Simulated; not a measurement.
## Molecular dynamics, with input and output: C2H8S2Sn (part 1 of 4)

C2H8S2Sn, SMILES C[S][SnH2][S]C, computed with RKS r2SCAN-d4/def2-SVP.

The geometry comes from this level: PBE0-D4/def2-TZVP. Figures and captions count atoms from 1; the log counts them from 0 in places.

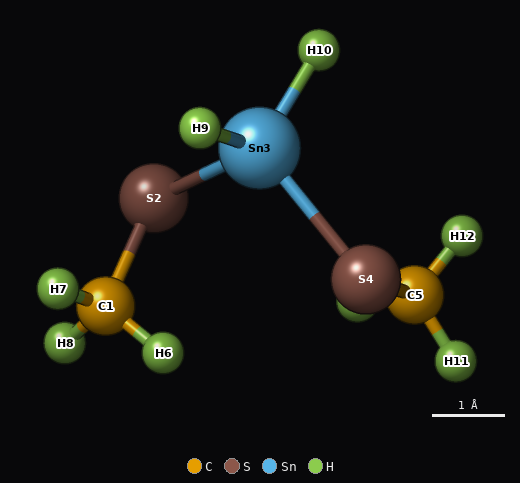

Figure 1. The structure as given in the input (ball-and-stick view, seen at a tilt; atoms are numbered from 1 in the order of the input). Sticks mark near contacts. Bond lengths as drawn: C–H 1.09 Å, C–S 1.82 Å, H–Sn 1.71 Å and S–Sn 2.39 Å.

### Input
```yaml
crystal:
  periodic: [false, false, false]
  atoms:
    - {symbol: C, position_ang: [-1.735154, 0.478586, 1.409147]}
    - {symbol: S, position_ang: [-0.956934, 1.656530, 0.264968]}
    - {symbol: Sn, position_ang: [1.311855, 0.909202, 0.426460]}
    - {symbol: S, position_ang: [1.313209, -1.415301, -0.146937]}
    - {symbol: C, position_ang: [0.549645, -1.311017, -1.792739]}
    - {symbol: H, position_ang: [-1.468797, -0.548244, 1.157204]}
    - {symbol: H, position_ang: [-1.459286, 0.689448, 2.442343]}
    - {symbol: H, position_ang: [-2.812557, 0.602428, 1.299823]}
    - {symbol: H, position_ang: [1.900773, 1.001408, 2.024809]}
    - {symbol: H, position_ang: [2.197441, 1.842487, -0.693687]}
    - {symbol: H, position_ang: [0.335255, -2.333759, -2.102770]}
    - {symbol: H, position_ang: [1.228229, -0.858545, -2.515831]}
    - {symbol: H, position_ang: [-0.383379, -0.747922, -1.758089]}
basis:
  gaussian: {orbitals: def2-SVP}
hamiltonian: {xc: {name: r2SCAN}, dispersion: d4}
md: {timestep: 0.5 fs, n_steps: 50, ensemble: nve, temperature: 500, initial_velocities: maxwell_boltzmann, seed: 961}
```

Machine: 4 threads of Arm Neoverse V2, 23 GiB of memory available, shared host.

Run as:
```bash
dft run in.yaml --threads 4 --pin off --events-out ev --progress --plain --max-ram 11315MiB
```

### Log
```
Functional definition: r2SCAN
  name "r2SCAN"
  cite "Furness, Kaplan, Ning, Perdew & Sun, J. Phys. Chem. Lett. 11, 8208 (2020) doi:10.1021/acs.jpclett.0c02405"
  cite "Furness, Kaplan, Ning, Perdew & Sun, J. Phys. Chem. Lett. 11, 9248 (2020) doi:10.1021/acs.jpclett.0c03077"
  parent r2scan
  parameter k0 = 0.174
  parameter k1 = 0.065
  parameter a1 = 4.9479
  exchange = r2scan_x(k0 = k0, k1 = k1, a1 = a1)
  correlation = r2scan_c
1481 factors; their error is unknown
mean field evaluation 1: about -29690.7662 eV, gradient 5.6e1 eV
mean field evaluation 2: about -29682.3135 eV, gradient 7.5e1 eV
mean field evaluation 4: about -29698.4880 eV, gradient 2.8e0 eV
mean field evaluation 8: about -29698.5066 eV, gradient 4.3e-2 eV
mean field evaluation 16: about -29698.4460 eV, gradient 8.2e-5 eV
mean field -29698.44595814 eV, -1091.3977586319 hartree, gradient 3.2e-5 eV, S^2 0.000000; 0 other end points of the search recorded, 0 dependent functions left out
the calculation of the forces begins
reference -29698.44597027 eV, -1091.3977590779 hartree; 37, 37 occupied and 93, 93 virtual orbitals, 1481 factors
md step     0: t =     0.00 fs  T =   500.0 K  F+E_penalty+E_count = -29698.53858661 eV  E_kin = 0.710930 eV  conserved = -29697.82765661 eV  (29 SCF iters)
these checks for a lower state are left out or cut short: starts, cluster_reference, orbital_swaps, neighbouring_geometries, increment
1481 factors; their error is unknown
mean field -29698.44415102 eV, -1091.3976922216 hartree, gradient 1.2e-5 eV, S^2 0.000000; 0 other end points of the search recorded, 0 dependent functions left out
the calculation of the forces begins
reference -29698.44416316 eV, -1091.3976926678 hartree; 37, 37 occupied and 93, 93 virtual orbitals, 1481 factors
md step     1: t =     0.50 fs  T =   498.7 K  F+E_penalty+E_count = -29698.53674844 eV  E_kin = 0.709012 eV  conserved = -29697.82773613 eV  (30 SCF iters)
[... from here on the SCF iterations and repeated set-up lines of each step are left out, up to the last step ...]
md step     2: t =     1.00 fs  T =   485.8 K  F+E_penalty+E_count = -29698.51833039 eV  E_kin = 0.690691 eV  conserved = -29697.82763954 eV  (30 SCF iters)
md step     3: t =     1.50 fs  T =   462.4 K  F+E_penalty+E_count = -29698.48482596 eV  E_kin = 0.657425 eV  conserved = -29697.82740138 eV  (31 SCF iters)
md step     4: t =     2.00 fs  T =   431.1 K  F+E_penalty+E_count = -29698.43999526 eV  E_kin = 0.612914 eV  conserved = -29697.82708160 eV  (31 SCF iters)
md step     5: t =     2.50 fs  T =   395.4 K  F+E_penalty+E_count = -29698.38893560 eV  E_kin = 0.562191 eV  conserved = -29697.82674435 eV  (31 SCF iters)
md step     6: t =     3.00 fs  T =   359.1 K  F+E_penalty+E_count = -29698.33705856 eV  E_kin = 0.510613 eV  conserved = -29697.82644532 eV  (31 SCF iters)
md step     7: t =     3.50 fs  T =   325.6 K  F+E_penalty+E_count = -29698.28917475 eV  E_kin = 0.462946 eV  conserved = -29697.82622883 eV  (31 SCF iters)
md step     8: t =     4.00 fs  T =   297.3 K  F+E_penalty+E_count = -29698.24877677 eV  E_kin = 0.422655 eV  conserved = -29697.82612205 eV  (31 SCF iters)
md step     9: t =     4.50 fs  T =   275.3 K  F+E_penalty+E_count = -29698.21759428 eV  E_kin = 0.391461 eV  conserved = -29697.82613298 eV  (31 SCF iters)
md step    10: t =     5.00 fs  T =   259.7 K  F+E_penalty+E_count = -29698.19547944 eV  E_kin = 0.369234 eV  conserved = -29697.82624559 eV  (30 SCF iters)
md step    11: t =     5.50 fs  T =   249.2 K  F+E_penalty+E_count = -29698.18068351 eV  E_kin = 0.354266 eV  conserved = -29697.82641755 eV  (30 SCF iters)
md step    12: t =     6.00 fs  T =   241.9 K  F+E_penalty+E_count = -29698.17053637 eV  E_kin = 0.343949 eV  conserved = -29697.82658717 eV  (30 SCF iters)
md step    13: t =     6.50 fs  T =   236.1 K  F+E_penalty+E_count = -29698.16242310 eV  E_kin = 0.335734 eV  conserved = -29697.82668930 eV  (30 SCF iters)
md step    14: t =     7.00 fs  T =   230.8 K  F+E_penalty+E_count = -29698.15479736 eV  E_kin = 0.328117 eV  conserved = -29697.82668011 eV  (30 SCF iters)
md step    15: t =     7.50 fs  T =   226.0 K  F+E_penalty+E_count = -29698.14783484 eV  E_kin = 0.321272 eV  conserved = -29697.82656316 eV  (30 SCF iters)
md step    16: t =     8.00 fs  T =   222.9 K  F+E_penalty+E_count = -29698.14334383 eV  E_kin = 0.316944 eV  conserved = -29697.82639974 eV  (30 SCF iters)
md step    17: t =     8.50 fs  T =   223.3 K  F+E_penalty+E_count = -29698.14381990 eV  E_kin = 0.317536 eV  conserved = -29697.82628419 eV  (30 SCF iters)
md step    18: t =     9.00 fs  T =   228.4 K  F+E_penalty+E_count = -29698.15101215 eV  E_kin = 0.324716 eV  conserved = -29697.82629627 eV  (30 SCF iters)
md step    19: t =     9.50 fs  T =   237.9 K  F+E_penalty+E_count = -29698.16472185 eV  E_kin = 0.338266 eV  conserved = -29697.82645633 eV  (30 SCF iters)
md step    20: t =    10.00 fs  T =   250.2 K  F+E_penalty+E_count = -29698.18249490 eV  E_kin = 0.355779 eV  conserved = -29697.82671581 eV  (30 SCF iters)
md step    21: t =    10.50 fs  T =   262.6 K  F+E_penalty+E_count = -29698.20035364 eV  E_kin = 0.373368 eV  conserved = -29697.82698554 eV  (29 SCF iters)
md step    22: t =    11.00 fs  T =   272.2 K  F+E_penalty+E_count = -29698.21414260 eV  E_kin = 0.386961 eV  conserved = -29697.82718194 eV  (30 SCF iters)
md step    23: t =    11.50 fs  T =   276.8 K  F+E_penalty+E_count = -29698.22082242 eV  E_kin = 0.393566 eV  conserved = -29697.82725625 eV  (30 SCF iters)
md step    24: t =    12.00 fs  T =   275.7 K  F+E_penalty+E_count = -29698.21924868 eV  E_kin = 0.392048 eV  conserved = -29697.82720113 eV  (30 SCF iters)
md step    25: t =    12.50 fs  T =   269.6 K  F+E_penalty+E_count = -29698.21031798 eV  E_kin = 0.383278 eV  conserved = -29697.82703976 eV  (30 SCF iters)
md step    26: t =    13.00 fs  T =   260.1 K  F+E_penalty+E_count = -29698.19661495 eV  E_kin = 0.369800 eV  conserved = -29697.82681464 eV  (30 SCF iters)
md step    27: t =    13.50 fs  T =   249.8 K  F+E_penalty+E_count = -29698.18174565 eV  E_kin = 0.355169 eV  conserved = -29697.82657678 eV  (30 SCF iters)
md step    28: t =    14.00 fs  T =   241.3 K  F+E_penalty+E_count = -29698.16952220 eV  E_kin = 0.343145 eV  conserved = -29697.82637763 eV  (30 SCF iters)
md step    29: t =    14.50 fs  T =   236.9 K  F+E_penalty+E_count = -29698.16313641 eV  E_kin = 0.336875 eV  conserved = -29697.82626112 eV  (30 SCF iters)
md step    30: t =    15.00 fs  T =   237.9 K  F+E_penalty+E_count = -29698.16445857 eV  E_kin = 0.338204 eV  conserved = -29697.82625440 eV  (30 SCF iters)
md step    31: t =    15.50 fs  T =   244.2 K  F+E_penalty+E_count = -29698.17360374 eV  E_kin = 0.347242 eV  conserved = -29697.82636126 eV  (30 SCF iters)
md step    32: t =    16.00 fs  T =   254.8 K  F+E_penalty+E_count = -29698.18887977 eV  E_kin = 0.362322 eV  conserved = -29697.82655745 eV  (30 SCF iters)
md step    33: t =    16.50 fs  T =   267.5 K  F+E_penalty+E_count = -29698.20717922 eV  E_kin = 0.380386 eV  conserved = -29697.82679308 eV  (30 SCF iters)
md step    34: t =    17.00 fs  T =   279.8 K  F+E_penalty+E_count = -29698.22477813 eV  E_kin = 0.397777 eV  conserved = -29697.82700129 eV  (30 SCF iters)
md step    35: t =    17.50 fs  T =   289.2 K  F+E_penalty+E_count = -29698.23838320 eV  E_kin = 0.411265 eV  conserved = -29697.82711786 eV  (30 SCF iters)
md step    36: t =    18.00 fs  T =   294.7 K  F+E_penalty+E_count = -29698.24612737 eV  E_kin = 0.419022 eV  conserved = -29697.82710503 eV  (30 SCF iters)
md step    37: t =    18.50 fs  T =   296.2 K  F+E_penalty+E_count = -29698.24814092 eV  E_kin = 0.421169 eV  conserved = -29697.82697188 eV  (30 SCF iters)
md step    38: t =    19.00 fs  T =   295.1 K  F+E_penalty+E_count = -29698.24639850 eV  E_kin = 0.419621 eV  conserved = -29697.82677727 eV  (29 SCF iters)
md step    39: t =    19.50 fs  T =   293.4 K  F+E_penalty+E_count = -29698.24382124 eV  E_kin = 0.417216 eV  conserved = -29697.82660502 eV  (29 SCF iters)
md step    40: t =    20.00 fs  T =   292.9 K  F+E_penalty+E_count = -29698.24300191 eV  E_kin = 0.416478 eV  conserved = -29697.82652435 eV  (31 SCF iters)
md step    41: t =    20.50 fs  T =   294.4 K  F+E_penalty+E_count = -29698.24514875 eV  E_kin = 0.418590 eV  conserved = -29697.82655830 eV  (30 SCF iters)
md step    42: t =    21.00 fs  T =   297.5 K  F+E_penalty+E_count = -29698.24972066 eV  E_kin = 0.423041 eV  conserved = -29697.82668004 eV  (30 SCF iters)
md step    43: t =    21.50 fs  T =   301.0 K  F+E_penalty+E_count = -29698.25481490 eV  E_kin = 0.427979 eV  conserved = -29697.82683545 eV  (31 SCF iters)
md step    44: t =    22.00 fs  T =   303.1 K  F+E_penalty+E_count = -29698.25798666 eV  E_kin = 0.431016 eV  conserved = -29697.82697087 eV  (31 SCF iters)
md step    45: t =    22.50 fs  T =   302.4 K  F+E_penalty+E_count = -29698.25708895 eV  E_kin = 0.430041 eV  conserved = -29697.82704800 eV  (31 SCF iters)
md step    46: t =    23.00 fs  T =   298.1 K  F+E_penalty+E_count = -29698.25088213 eV  E_kin = 0.423834 eV  conserved = -29697.82704861 eV  (31 SCF iters)
md step    47: t =    23.50 fs  T =   290.0 K  F+E_penalty+E_count = -29698.23934185 eV  E_kin = 0.412371 eV  conserved = -29697.82697100 eV  (31 SCF iters)
md step    48: t =    24.00 fs  T =   279.1 K  F+E_penalty+E_count = -29698.22368886 eV  E_kin = 0.396859 eV  conserved = -29697.82683018 eV  (32 SCF iters)
md step    49: t =    24.50 fs  T =   266.9 K  F+E_penalty+E_count = -29698.20614881 eV  E_kin = 0.379493 eV  conserved = -29697.82665626 eV  (32 SCF iters)
these checks for a lower state are left out or cut short: starts, cluster_reference, orbital_swaps, neighbouring_geometries, increment
1481 factors; their error is unknown
mean field -29698.09772898 eV, -1091.3849614464 hartree, gradient 1.7e-5 eV, S^2 0.000000; 0 other end points of the search recorded, 0 dependent functions left out
the calculation of the forces begins
reference -29698.09774131 eV, -1091.3849618994 hartree; 37, 37 occupied and 93, 93 virtual orbitals, 1481 factors
1481 factors; their error is unknown
mean field evaluation 416: about -29698.1604 eV, gradient 1.2e0 eV
mean field -29698.09772898 eV, -1091.3849614464 hartree, gradient 1.7e-5 eV, S^2 0.000000; 1 other end points of the search recorded, 0 dependent functions left out
the calculation of the forces begins
reference -29698.09774131 eV, -1091.3849618994 hartree; 37, 37 occupied and 93, 93 virtual orbitals, 1481 factors
md step    50: t =    25.00 fs  T =   255.3 K  F+E_penalty+E_count = -29698.18946529 eV  E_kin = 0.362974 eV  conserved = -29697.82649157 eV  (30 SCF iters)
```

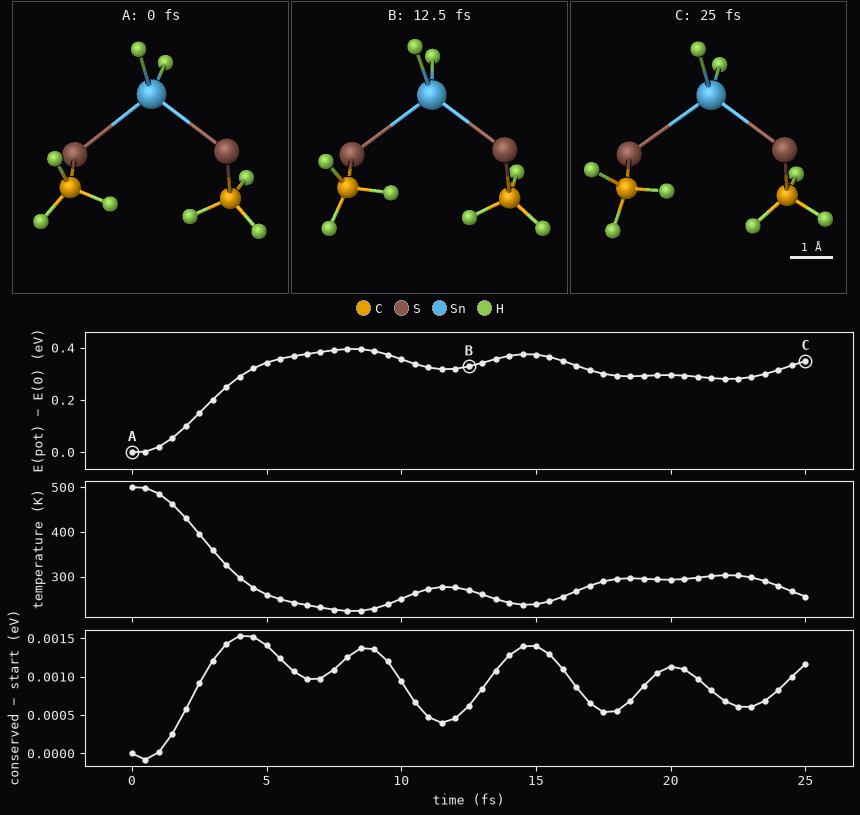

Figure 2. Frames of the molecular dynamics (ball-and-stick, seen at a tilt) above the curves, on which the letters mark them. The trajectory kept here has 51 frames over 25 fs. The temperature starts at 500 K, ranges from 223 to 500 K and averages 277 K over the second half. The potential energy ends 0.349 eV above its first value. The conserved quantity stays within 0.0016 eV. After an unweighted best fit of the last frame on the first, the root-mean-square displacement is 0.27 Å, and H7 has moved furthest (0.54 Å).

```
Total energy: -29698.18947762 eV, -1091.3883331466 hartree
Atom 0 at    -1.775179     0.470828     1.448646 Å, force    -0.625900     0.552773     0.155978 eV/Å
Atom 1 at    -0.999770     1.735499     0.297312 Å, force     0.486246    -0.987181     0.464918 eV/Å
Atom 2 at     1.316010     0.877310     0.400561 Å, force    -0.087828     1.600307     1.104333 eV/Å
Atom 3 at     1.342226    -1.410630    -0.099195 Å, force    -0.195146    -0.292174    -0.773255 eV/Å
Atom 4 at     0.595878    -1.219940    -1.793595 Å, force     0.530181    -1.260220    -0.463296 eV/Å
Atom 5 at    -1.258857    -0.526496     1.539361 Å, force    -0.154918     0.920830    -0.105491 eV/Å
Atom 6 at    -1.978550     0.970459     2.437254 Å, force     0.488304    -0.594627    -0.555275 eV/Å
Atom 7 at    -2.772882     0.312760     1.000563 Å, force     0.148593    -0.244838     0.085702 eV/Å
Atom 8 at     1.923799     0.944185     2.073715 Å, force    -0.198958     0.067514    -0.725268 eV/Å
Atom 9 at     2.100986     1.931850    -0.731080 Å, force     0.030139    -0.296296     0.141535 eV/Å
Atom 10 at     0.704280    -2.266925    -2.150579 Å, force    -0.183155     0.345164    -0.216664 eV/Å
Atom 11 at     1.189307    -0.591872    -2.528058 Å, force    -0.694497    -0.232033     0.942295 eV/Å
Atom 12 at    -0.494204    -1.023767    -1.744997 Å, force     0.456938     0.420783    -0.055511 eV/Å
Dipole moment:     0.006898    -0.175146    -0.124130 e Å
```

### Trajectory as extended XYZ (Å, eV, eV/Å), 51 frames, from step=0 to step=50
```
13
Properties=species:S:1:pos:R:3:forces:R:3 step=0 time_fs=0.0 energy=-29698.53859 temperature=500.0
C    -1.7352    0.4786    1.4091    0.0302   0.0398  -0.0379
S    -0.9569    1.6565    0.2650   -0.2413   0.3427  -0.2585
Sn    1.3119    0.9092    0.4265    0.2994   0.2079   0.0979
S     1.3132   -1.4153   -0.1469    0.1316  -0.4175   0.2216
C     0.5496   -1.3110   -1.7927    0.0275  -0.0004   0.0576
H    -1.4688   -0.5482    1.1572    0.0782  -0.3344  -0.0611
H    -1.4593    0.6894    2.4423    0.0632   0.0432   0.3420
H    -2.8126    0.6024    1.2998   -0.3141   0.0299  -0.0205
H     1.9008    1.0014    2.0248    0.0446  -0.0065   0.1028
H     2.1974    1.8425   -0.6937    0.0476   0.0706  -0.0730
H     0.3353   -2.3338   -2.1028   -0.0636  -0.2924  -0.1024
H     1.2282   -0.8585   -2.5158    0.1939   0.1355  -0.2582
H    -0.3834   -0.7479   -1.7581   -0.2973   0.1818  -0.0103
13
Properties=species:S:1:pos:R:3:forces:R:3 step=1 time_fs=0.5 energy=-29698.53675 temperature=498.7
C    -1.7358    0.4821    1.4077    0.1645  -0.1879   0.1675
S    -0.9579    1.6569    0.2666   -0.2376   0.4218  -0.3061
Sn    1.3118    0.9078    0.4256    0.3316   0.3016   0.2913
S     1.3137   -1.4130   -0.1456    0.1299  -0.5323   0.2128
C     0.5497   -1.3107   -1.7925    0.2657   0.0617  -0.1397
H    -1.4529   -0.5458    1.1475    0.0015  -0.1290   0.0786
H    -1.4674    0.7007    2.4493    0.0250  -0.0512   0.0932
H    -2.8151    0.5875    1.3007   -0.3250   0.0568  -0.0705
H     1.9079    1.0160    2.0344   -0.0201  -0.0431  -0.0579
H     2.1951    1.8570   -0.6814    0.0561   0.0629  -0.1020
H     0.3367   -2.3293   -2.1231   -0.0214  -0.2688  -0.0075
H     1.2448   -0.8536   -2.5114   -0.0996   0.0633  -0.0714
H    -0.3877   -0.7570   -1.7449   -0.2706   0.2443  -0.0883
```

Cost: the run behind this (13 atoms in its input) took 2.8 min of wall time on 4 threads of Arm Neoverse V2. The machine was shared, so the time is rough. The program was a development build.
